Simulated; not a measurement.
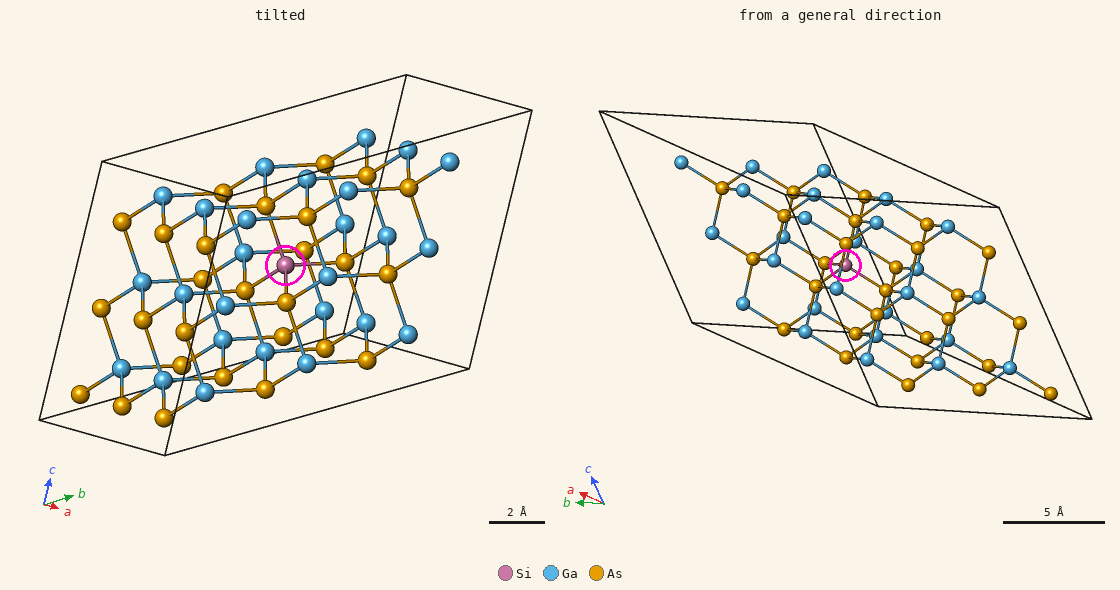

We look at a ball-and-stick model of the crystal slightly off an axis and from a general direction. The wireframe shows the supercell. The host is GaAs, in a cell of 54 sites, and the cell is neutral. A ring marks the defect's site.

Q: Describe the defect.

A: Silicon on a gallium site (a substitutional impurity). It is bonded to four As in a tetrahedral arrangement at about 2.4 Å.

Electronic-structure method: DFT LDA, scalar-relativistic, plane waves, PAW. Parameters: 420 eV cutoff, the zone sampled with 2×2×2 points, Gaussian smearing of 0.02 eV, collinear spins.

Q: Does the defect leave unpaired spin?

A: No net moment in this solution; with an odd number of electrons that comes from partly filled bands.

The atoms were relaxed in the host's cell with DFT LDA, scalar-relativistic, plane waves, PAW.

Run time: the LDA relaxation behind this (54 atoms in its input) took 22 min (wall time) on 8 threads of Intel Xeon at 2.5 GHz (Skylake/Cascade Lake), with a peak memory of 15 GiB. The machine was shared with other jobs. The program was a development build.
